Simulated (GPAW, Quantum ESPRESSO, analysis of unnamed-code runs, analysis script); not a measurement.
# Where V_O puts its levels in Li2O (Fm-3m) (Quantum ESPRESSO)

At which Fermi levels does V_O in Li2O (Fm-3m) change its charge? Model: a cell of 81 host atoms with 1 O taken out.

Calculated with Quantum ESPRESSO 7.5; Quantum ESPRESSO plane-wave DFT, PBEsol, GBRV 1.5 PBEsol potentials.

## 1. The structure

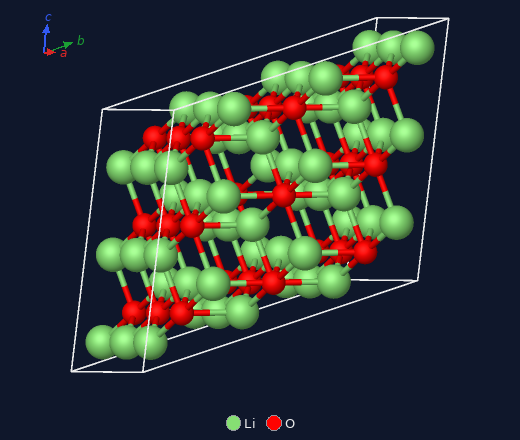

Start, viewed slightly off an axis; lithium green, oxygen red.

The cell holds 80 atoms: 54 Li and 26 O. Its edges and angles: a = 9.719 Å, b = 9.719 Å, c = 9.719 Å, α = 60.0°, β = 60.0°, γ = 60.0°. It derives from Li2O (space group Fm-3m). Nearest the centre at fractional (0.667, 0.333, 0.667): Li31 at 1.98 Å, Li44 at 1.98 Å, Li68 at 1.98 Å, Li34 at 1.98 Å, Li62 at 1.98 Å, Li58 at 1.98 Å, Li40 at 1.98 Å, Li71 at 1.98 Å.

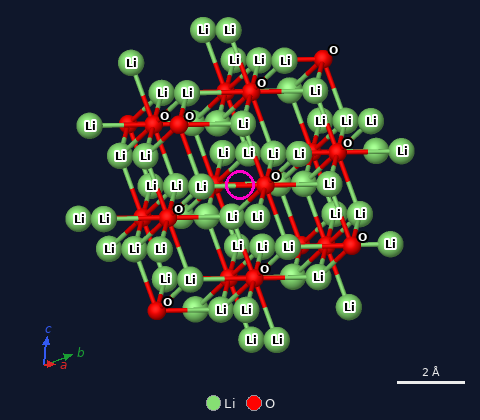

The atoms within 5 Å of the centre. A ring marks the centre wherever it is empty.

Structure file:

```
CELL_PARAMETERS angstrom
0.00000 6.87259 6.87259
6.87259 0.00000 6.87259
6.87259 6.87259 0.00000
ATOMIC_POSITIONS crystal
Li 0.25000 0.25000 0.25000
Li 0.08333 0.08333 0.08333
O 0.00000 0.00000 0.00000
Li 0.25000 0.25000 0.58333
Li 0.08333 0.08333 0.41667
O 0.00000 0.00000 0.33333
Li 0.25000 0.25000 0.91667
Li 0.08333 0.08333 0.75000
O 0.00000 0.00000 0.66667
Li 0.25000 0.58333 0.25000
Li 0.08333 0.41667 0.08333
O 0.00000 0.33333 0.00000
Li 0.25000 0.58333 0.58333
Li 0.08333 0.41667 0.41667
O 0.00000 0.33333 0.33333
Li 0.25000 0.58333 0.91667
Li 0.08333 0.41667 0.75000
O 0.00000 0.33333 0.66667
Li 0.25000 0.91667 0.25000
Li 0.08333 0.75000 0.08333
O 0.00000 0.66667 0.00000
Li 0.25000 0.91667 0.58333
Li 0.08333 0.75000 0.41667
O 0.00000 0.66667 0.33333
Li 0.25000 0.91667 0.91667
Li 0.08333 0.75000 0.75000
O 0.00000 0.66667 0.66667
Li 0.58333 0.25000 0.25000
Li 0.41667 0.08333 0.08333
O 0.33333 0.00000 0.00000
Li 0.58333 0.25000 0.58333
Li 0.41667 0.08333 0.41667
O 0.33333 0.00000 0.33333
Li 0.58333 0.25000 0.91667
Li 0.41667 0.08333 0.75000
O 0.33333 0.00000 0.66667
Li 0.58333 0.58333 0.25000
Li 0.41667 0.41667 0.08333
O 0.33333 0.33333 0.00000
Li 0.58333 0.58333 0.58333
Li 0.41667 0.41667 0.41667
O 0.33333 0.33333 0.33333
Li 0.58333 0.58333 0.91667
Li 0.41667 0.41667 0.75000
O 0.33333 0.33333 0.66667
Li 0.58333 0.91667 0.25000
Li 0.41667 0.75000 0.08333
O 0.33333 0.66667 0.00000
Li 0.58333 0.91667 0.58333
Li 0.41667 0.75000 0.41667
O 0.33333 0.66667 0.33333
Li 0.58333 0.91667 0.91667
Li 0.41667 0.75000 0.75000
O 0.33333 0.66667 0.66667
Li 0.91667 0.25000 0.25000
Li 0.75000 0.08333 0.08333
O 0.66667 0.00000 0.00000
Li 0.91667 0.25000 0.58333
Li 0.75000 0.08333 0.41667
O 0.66667 0.00000 0.33333
Li 0.91667 0.25000 0.91667
Li 0.75000 0.08333 0.75000
O 0.66667 0.00000 0.66667
Li 0.91667 0.58333 0.25000
Li 0.75000 0.41667 0.08333
O 0.66667 0.33333 0.00000
Li 0.91667 0.58333 0.58333
Li 0.75000 0.41667 0.41667
O 0.66667 0.33333 0.33333
Li 0.91667 0.58333 0.91667
Li 0.75000 0.41667 0.75000
Li 0.91667 0.91667 0.25000
Li 0.75000 0.75000 0.08333
O 0.66667 0.66667 0.00000
Li 0.91667 0.91667 0.58333
Li 0.75000 0.75000 0.41667
O 0.66667 0.66667 0.33333
Li 0.91667 0.91667 0.91667
Li 0.75000 0.75000 0.75000
O 0.66667 0.66667 0.66667
```

The host's dielectric constants go in as inputs: 2.94 for the electrons alone, 7.43 with the ions, from a response run on this crystal (DFPT, PBEsol, ph.x of Quantum ESPRESSO) at that run's own cell.

The cell's shortest repeat is 9.7 Å.

## 2. Quantum ESPRESSO: the charge states

Each charge needs its own total energy at its own relaxed structure. The first state starts from small random displacements of the atoms near the defect, and the others from the structure of a charge already relaxed. A uniform background keeps charged cells neutral.

Method: Quantum ESPRESSO plane-wave DFT, PBEsol, GBRV 1.5 PBEsol potentials. One state in full; the table below says how the others differ.

The input, pw.in:

```
&CONTROL
  calculation = 'relax'
  prefix = 'pwscf'
  outdir = './tmp'
  pseudo_dir = './pseudo'
  tprnfor = .true.
  disk_io = 'low'
  nstep = 70
  forc_conv_thr = 0.00078
  etot_conv_thr = 0.0001
/
&SYSTEM
  ibrav = 0
  nat = 80
  ntyp = 2
  ecutwfc = 40
  ecutrho = 324
  nbnd = 162
  occupations = 'fixed'
  tot_charge = 2
  nosym = .true.
/
&ELECTRONS
  conv_thr = 8d-08
  electron_maxstep = 100
  mixing_beta = 0.5
/
&IONS
  ion_dynamics = 'bfgs'
/
ATOMIC_SPECIES
Li     6.9400 li_pbesol_v1.4.uspp.F.UPF
O     15.9990 o_pbesol_v1.2.uspp.F.UPF
CELL_PARAMETERS angstrom
   0.0000000000    6.8725859232    6.8725859232
   6.8725859232    0.0000000000    6.8725859232
   6.8725859232    6.8725859232    0.0000000000
ATOMIC_POSITIONS crystal
Li     0.2500000000    0.2500000000    0.2500000000
Li     0.0833333333    0.0833333333    0.0833333333
[... 28 atom lines left out ...]
Li     0.5810812640    0.2507230988    0.5889023042
[... 2 atom lines left out ...]
Li     0.5837239652    0.2554778749    0.9153982967
[... 5 atom lines left out ...]
Li     0.5799018582    0.5795164591    0.5873555612
[... 3 atom lines left out ...]
Li     0.4182070366    0.4214438477    0.7488135080
O      0.3394774436    0.3322481299    0.6649136475
[... 12 atom lines left out ...]
Li     0.9115721508    0.2496400089    0.5836141385
[... 3 atom lines left out ...]
Li     0.7441292400    0.0844598424    0.7540956282
O      0.6662095032    0.0020256127    0.6707500701
[... 2 atom lines left out ...]
O      0.6642214522    0.3367671982   -0.0046578880
[... 1 atom line left out ...]
Li     0.7469679171    0.4227631290    0.4141664542
[... 2 atom lines left out ...]
Li     0.7481135813    0.4165285681    0.7558755263
[... 8 atom lines left out ...]
O      0.6626355181    0.6645504011    0.6671610679
K_POINTS crystal
1
0.25 0.25 0.25 1.0
```

The input, pp_potential.in:

```
&INPUTPP
  prefix = 'pwscf'
  outdir = './tmp'
  filplot = 'potential.dat'
  plot_num = 11
/
&PLOT
  nfile = 1
  filepp(1) = 'potential.dat'
  iflag = 3
  output_format = 6
  fileout = 'potential.cube'
/
```

Started as:

```sh
$ OMP_NUM_THREADS=1 mpirun -n 4 pw.x -in pw.in > pw.out
$ OMP_NUM_THREADS=1 mpirun -n 4 pp.x -in pp_potential.in > pp_potential.out
```

Log:

```text
[shortened: banners, details of potentials and solvers, and blank lines are left out]
     one sub-group per band group will be used
     scalapack distributed-memory algorithm (size of sub-group:  2*  2 procs)
     bravais-lattice index     =            0
     lattice parameter (alat)  =      18.3668  a.u.
     unit-cell volume          =    4381.1400 (a.u.)^3
     number of atoms/cell      =           80
     number of atomic types    =            2
     number of electrons       =       316.00
     number of Kohn-Sham states=          162
     kinetic-energy cutoff     =      40.0000  Ry
     charge density cutoff     =     324.0000  Ry
     scf convergence threshold =      8.0E-08
     mixing beta               =       0.5000
     number of iterations used =            8  plain     mixing
     energy convergence thresh.=      1.0E-04
     force convergence thresh. =      7.8E-04
     Exchange-correlation= SLA  PW   PSX  PSC
                           (   1   4  10   8   0   0   0)
     nstep                     =           70
     crystal axes: (cart. coord. in units of alat)
               a(1) = (   0.000000   0.707107   0.707107 )
               a(2) = (   0.707107   0.000000   0.707107 )
               a(3) = (   0.707107   0.707107   0.000000 )
     PseudoPot. # 1 for Li read from file:
     li_pbesol_v1.4.uspp.F.UPF
     Pseudo is Ultrasoft, Zval =  3.0
     PseudoPot. # 2 for O  read from file:
     o_pbesol_v1.2.uspp.F.UPF
     Pseudo is Ultrasoft + core correction, Zval =  6.0
[...]
atomic species   valence    mass     pseudopotential
     Li                3.00     6.94000     Li( 1.00)
     O                 6.00    15.99900     O ( 1.00)
[...]
Total force =     0.005202     Total SCF correction =     0.000035
[...]
number of scf cycles    =  13
     number of bfgs steps    =  12
     energy             old  =   -1621.4722034875 Ry
     energy             new  =   -1621.4722721599 Ry
     CASE: energy            _new < energy            _old
     new trust radius        =       0.0041550444 bohr
[...]
ATOMIC_POSITIONS (crystal)
Li               0.2507225594        0.2492862294        0.2507089883
[...]
Self-consistent Calculation
     iteration #  1     ecut=    40.00 Ry     beta= 0.50
     total energy              =   -1621.47231112 Ry
     estimated scf accuracy    <       0.00003247 Ry
     iteration #  2     ecut=    40.00 Ry     beta= 0.50
[...]
total energy              =   -1621.47231787 Ry
     estimated scf accuracy    <          3.7E-09 Ry
     iteration #  6     ecut=    40.00 Ry     beta= 0.50
[...]
k = 0.1768 0.1768 0.1768 ( 18717 PWs)   bands (ev):
   -39.6407 -39.6223 -39.6191 -39.6150 -39.5995 -39.5971 -39.5942 -39.5783
[...]
highest occupied, lowest unoccupied level (ev):     2.7165    5.4142
!    total energy              =   -1621.47231787 Ry
     estimated scf accuracy    <          6.6E-10 Ry
[...]
convergence has been achieved in   6 iterations
     Forces acting on atoms (cartesian axes, Ry/au):
     atom    1 type  1   force =    -0.00005907   -0.00016044    0.00004898
[...]
Total force =     0.003398     Total SCF correction =     0.000036
[...]
bfgs converged in  14 scf cycles and  13 bfgs steps
[...]
End of BFGS Geometry Optimization
     Final energy             =   -1621.4723178720 Ry
[...]
ATOMIC_POSITIONS (crystal)
Li               0.2507225594        0.2492862294        0.2507089883
[...]
JOB DONE.
```

It took 15 min on 4 MPI ranks of Arm Neoverse V1, shared host; peak memory 2.1 GiB.

The runs, on 4 MPI ranks of Arm Neoverse V1, shared host:

```tsv
charge	moment held (μB)	k-points	occupations	outcome	force calls	largest force component (eV/Å)	time
+2	no spin	one point at (¼, ¼, ¼)	fixed	converged	14	0.017	15 min
0	no spin	one point at (¼, ¼, ¼)	fixed	converged	14	0.017	14 min
−1	1	one point at (¼, ¼, ¼)	fixed	converged	13	0.020	26 min
+1	1	one point at (¼, ¼, ¼)	fixed	converged	10	0.019	21 min
```

## 3. Corrections and levels

A charged cell interacts with its periodic copies and the background. The energy of a point charge, screened by the host's static dielectric constant, removes the leading part. The potential at far atoms (Gaussian weight of 0.7 Å), less the host's and less the model's, gives a shift, which enters times the charge.

The host is the defect-free supercell at the same k-points; band edges come from the unit cell, dense mesh. Chemical potentials: Li (bcc) and O (O2 molecule), in the same program.

Quantum ESPRESSO, by state, in eV:

```tsv
charge	moment (μB)	energy over the host, electrons at the valence top	point-charge term	shift at far sites	its spread	correction
+2	0	438.406	1.294	-0.211	0.081	0.872
0	0	443.055	0.000	-0.141	0.024	0.000
−1	1	448.258	0.323	-0.056	0.026	0.379
+1	1	440.353	0.323	-0.156	0.044	0.168
```

Potentials at atomic sites for charge +2, some of the atoms:

```tsv
atom	distance from the model charge, at the starting site (Å)	potential less the host's (eV)	point-charge model (eV)
Li58	2.298	-0.414	-0.461
Li44	2.307	-0.410	-0.455
O69	3.219	-0.159	-0.044
O80	3.222	-0.155	-0.044
Li59	3.848	-0.098	0.105
Li7	3.852	-0.094	0.105
Li8	3.854	-0.097	0.106
Li64	3.855	-0.097	0.106
Li56	3.857	-0.095	0.106
O30	4.600	-0.162	0.219
Li17	4.991	0.039	0.180
Li26	4.994	0.044	0.180
Li22	4.995	0.041	0.180
O12	5.609	0.009	0.218
Li32	5.947	0.091	0.226
Li72	5.959	-0.068	0.267
```

Levels between the charges obtained, the lowest state of each, in eV from the valence top:

```tsv
level	corrected	uncorrected
(+2/+1)	1.243	1.948
(+1/0)	2.535	2.702
(0/−1)	5.582	5.203
```

Limit set by the element alone; other compounds of these elements are not counted. Chemical potentials from the elements' reference states: Li 0.00 eV, O -5.64 eV. Formation energy by charge state (Li-rich; gap 4.89 eV):

```tsv
charge	at valence top (eV)	at conduction bottom (eV)	correction included (eV)
+2	-2.81	6.97	0.87
+1	-1.57	3.32	0.17
0	0.97	0.97	0.00
−1	6.55	1.66	0.38
```

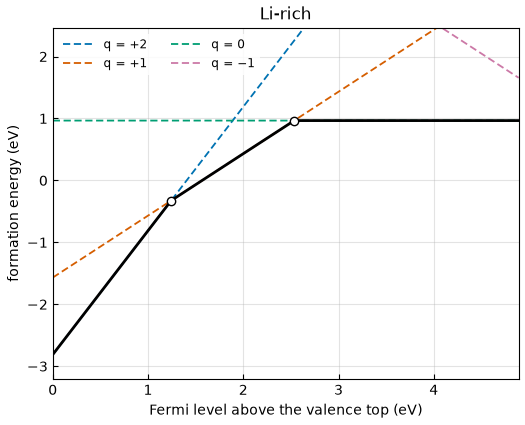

Formation energy against Fermi level; the thick line follows the lowest charge state and circles mark the transition levels.

Limit set by the element alone; other compounds of these elements are not counted. Chemical potentials from the elements' reference states: O 0.00 eV, Li -2.82 eV. Formation energies (O-rich), with the Fermi level at the valence top and at the conduction bottom (gap 4.89 eV):

```tsv
charge	at valence top (eV)	at conduction bottom (eV)	correction included (eV)
+2	2.83	12.61	0.87
+1	4.07	8.96	0.17
0	6.61	6.61	0.00
−1	12.19	7.30	0.38
```

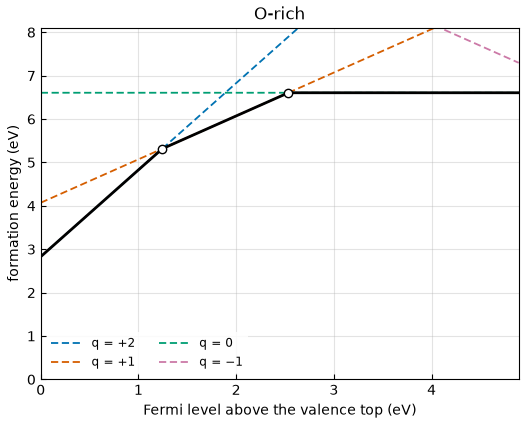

Formation energy against Fermi level; the thick line follows the lowest charge state and circles mark the transition levels.

## 4. Results

```
gap of the host                                                                                            : 4.89 eV
level (plus 2/plus 1)                                                                                      : 1.24 eV above the valence top
level (plus 1/0)                                                                                           : 2.53 eV above the valence top
formation energy at charge plus 2, Fermi level at the valence top, the exchanged atoms from their elements : 2.83 eV
formation energy at charge plus 1, Fermi level at the valence top, the exchanged atoms from their elements : 4.07 eV
formation energy at charge 0, Fermi level at the valence top, the exchanged atoms from their elements      : 6.61 eV
```

**Reading.** With Quantum ESPRESSO, V_O has (+2/+1) at 1.24 and (+1/0) at 2.53 eV above the valence top, in a gap of 4.89 eV (charges −1 to +2 were run). The largest correction, 0.872 eV at charge +2, is 1.294 eV from the point charge and -0.422 eV from the shift. Of the steps between neighbouring charges, (0/−1) (5.58 eV) lies outside the gap. Where such a step puts a carrier into a host band, it costs more at these k-points than at the band edge (no band-filling term is applied), and its value means little; where the carrier stays bound, the too small gap or a large relaxation puts the step outside. At charge −1 the highest filled level, taken at these k-points, reaches the height of the host's conduction bottom or passes it, so a bound state there is at best a resonance with the band. The potential shift scatters over the far sites; times the charge that is up to 0.16 eV, a measure of how far the corrections hold. Under Li-rich conditions the lowest formation energy of the charges run is negative for Fermi levels from 0.00 to 1.57 eV. The elemental reference is the O2 molecule, taken at 0 K, with no correction of the binding and no zero-point energy. Keep in mind: one k-point off the zone centre stands for the whole zone; PBEsol makes the gap too small and tends to spread out bound carriers.

[Logs are printed without paths, hosts, clocks, repeated set-up lines and the standing remarks that a program may print on its own settings, such as how far it seeks lower states.]

[Hosts, paths, dates, database ids (printed as entryN), source tags and the programs' standing remarks are cut or masked in the printed files.]

[Where a table of states has a column of steps, it counts the stored structures, which are thinned; the runs took as many ionic steps or more.]

[For some hosts the program warned that the k-mesh of the response run may be too coarse for force constants and the static dielectric constant; such warnings are not shown here.]
